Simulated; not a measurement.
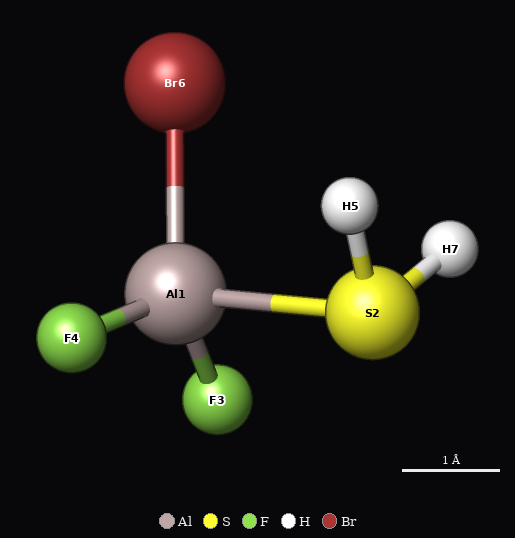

Fig. 1: The structure (ball-and-stick view, seen at a tilt; atoms are numbered from 1 in the order of the input). Sticks mark near contacts. Bond lengths as drawn: Al–Br 2.26 Å, Al–F 1.65 Å, Al–S 2.47 Å and H–S 1.35 Å.

## Run report: AlH$_{2}$SBrF$_{2}$, single-point calculation

System: AlH$_{2}$SBrF$_{2}$.
Method: RKS PBE0-D4/def2-TZVPP.

The geometry is the product side of a reaction. The reaction was set up to form Al1–Br6 and S2–H5 and to break Al1–S2 and H5–Br6 (atoms counted from 1 in the order of the input); sticks are drawn by distance alone. The geometry comes from this level: PBE0-D4/def2-TZVP.

### The program's output
```
Functional definition: PBE0
  name "PBE0"
  cite "Adamo & Barone, J. Chem. Phys. 110, 6158 (1999) doi:10.1063/1.478522"
  cite "Perdew, Burke & Ernzerhof, Phys. Rev. Lett. 77, 3865 (1996) doi:10.1103/PhysRevLett.77.3865"
  parent pbe
  parameter a = 0.25
  parameter kappa = 0.804
  parameter beta = 0.06672455060314922
  exchange = (1 - a)*pbe_x(kappa = kappa, mu = beta*pi^2/3) + a*exact_x
  correlation = pbe_c(beta = beta)
1458 factors; their error is unknown
mean field evaluation 1: about -92930.0153 eV, gradient 5.3e1 eV
mean field evaluation 2: about -92922.9522 eV, gradient 9.0e1 eV
mean field evaluation 4: about -92934.1356 eV, gradient 1.8e0 eV
mean field evaluation 8: about -92934.6130 eV, gradient 7.1e-2 eV
mean field evaluation 16: about -92934.6130 eV, gradient 1.6e-5 eV
mean field -92934.61300235 eV, -3415.2840344932 hartree, gradient 1.6e-5 eV, S^2 0.000000; 0 other end points of the search recorded, 0 dependent functions left out
reference -92934.61303257 eV, -3415.2840356039 hartree; 42, 42 occupied and 180, 180 virtual orbitals, 1458 factors
Total energy: -92934.77689137 eV, -3415.2900573036 hartree
```

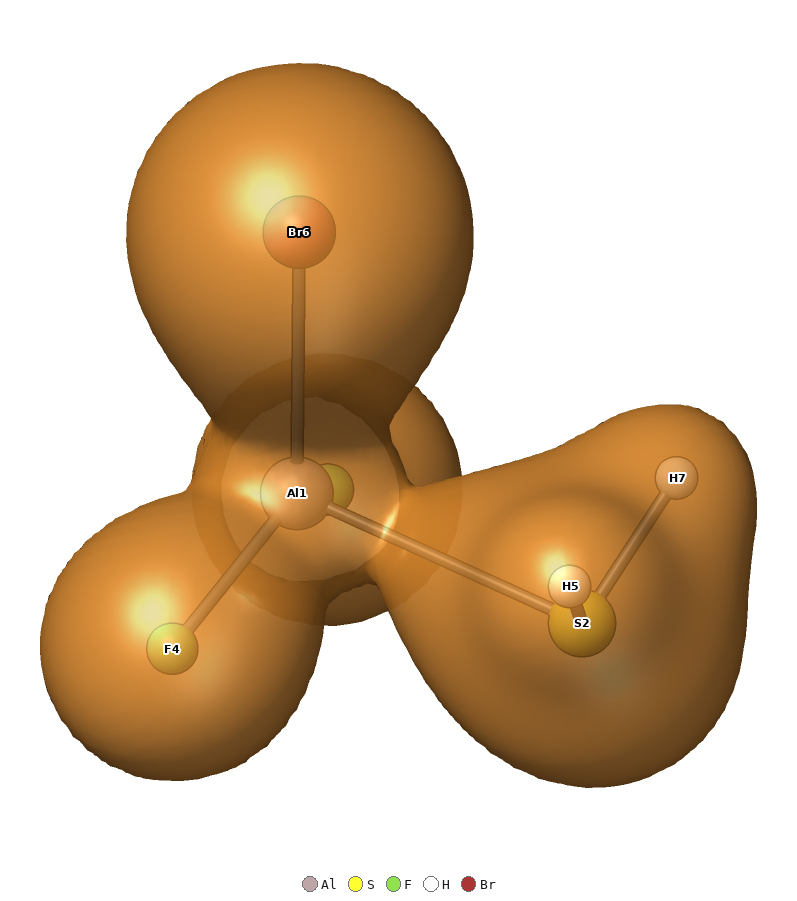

Fig. 2: Isosurface of the electron density at 0.2 e/Å³ (orange), seen at a tilt. At this value the surface is in one piece. On the grid the lowest density along these lines, outside the cores, is 0.79 e/Å³ (Al–F, 1.65 Å), 0.45 e/Å³ (Al–Br, 2.26 Å), 0.26 e/Å³ (Al–S, 2.47 Å) and 1.5 e/Å³ (S–H, 1.35 Å).

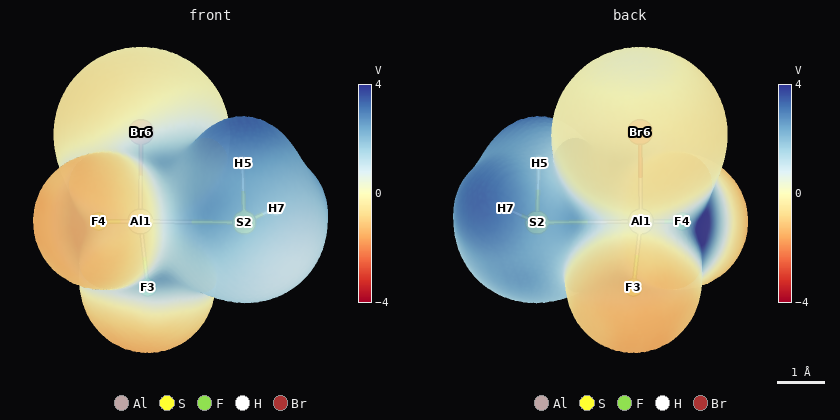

Fig. 3: The electrostatic potential painted on the density surface at 0.004 e/bohr³, seen at a tilt and from behind; the colour scale runs from red (negative) to blue (positive).

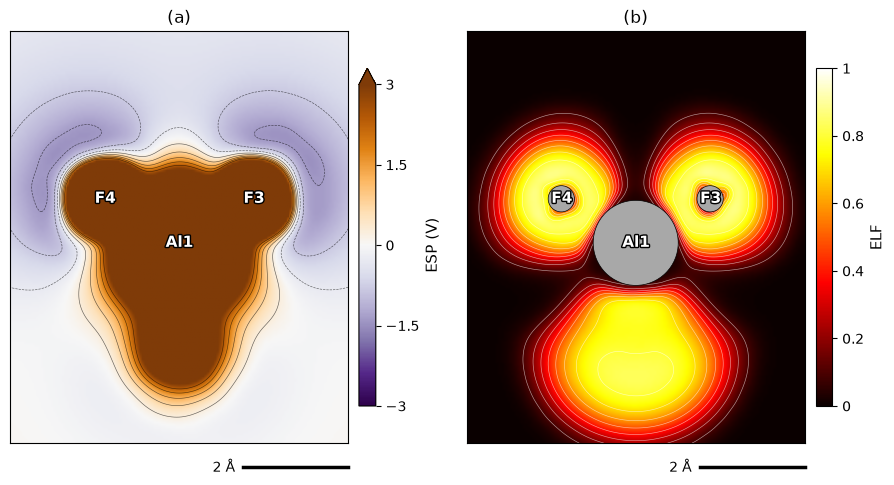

Fig. 4: (a) electrostatic potential; (b) ELF on the plane of atoms F3, Al1 and F4. Grey discs, where drawn, cover atomic cores. Atoms in the plane: Al and F. Al–F (1.65 Å): the ELF peaks at about 0.85 in the valence shell of F, 0.5 Å from its nucleus, and is about 0.35 at the midpoint.

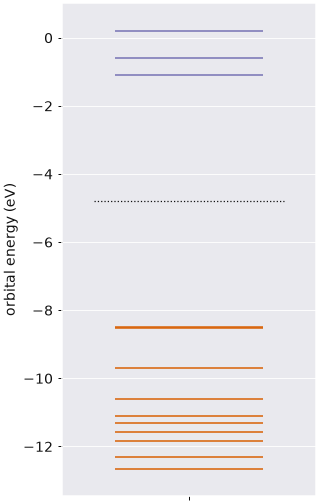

Fig. 5: Orbital energies near the frontier; the dotted line parts filled from empty levels, and levels within 0.02 eV of each other stand side by side. Highest filled −8.48 eV, lowest empty −1.10 eV, 7.38 eV apart.

This output came from the following input.

### Input
```yaml
crystal:
  periodic: [false, false, false]
  atoms:
    - {symbol: Al, position_ang: [-0.920501, 0.285949, 0.335015]}
    - {symbol: S, position_ang: [0.836973, -1.041185, -0.773780]}
    - {symbol: F, position_ang: [-1.834269, 0.573267, -1.006715]}
    - {symbol: F, position_ang: [-1.414309, -0.875201, 1.396052]}
    - {symbol: H, position_ang: [1.703153, -0.987091, 0.254184]}
    - {symbol: Br, position_ang: [0.217990, 2.041955, 1.194562]}
    - {symbol: H, position_ang: [1.410961, 0.002407, -1.399318]}
basis:
  gaussian: {orbitals: def2-TZVPP}
hamiltonian: {xc: pbe0, dispersion: d4}
output: {orbitals: {seedname: orbitals}}
```

Launch command:
```bash
dft run in.yaml --threads 8 --pin off --events-out ev --progress --plain --max-ram 19148MiB
```

### Results in brief

```tsv
quantity	value
outcome	converged
total energy	−92934.7769 eV
mean-field energy	−92934.6130 eV
dispersion energy	−0.1639 eV
SCF solution under orbital rotations	stable
HOMO	−8.48 eV
LUMO	−1.10 eV
hardware	8 threads of AMD EPYC, 31 GiB of memory available, shared host
wall time	1.6 s (CPU time 11 s)
peak memory	0.75 GiB
```
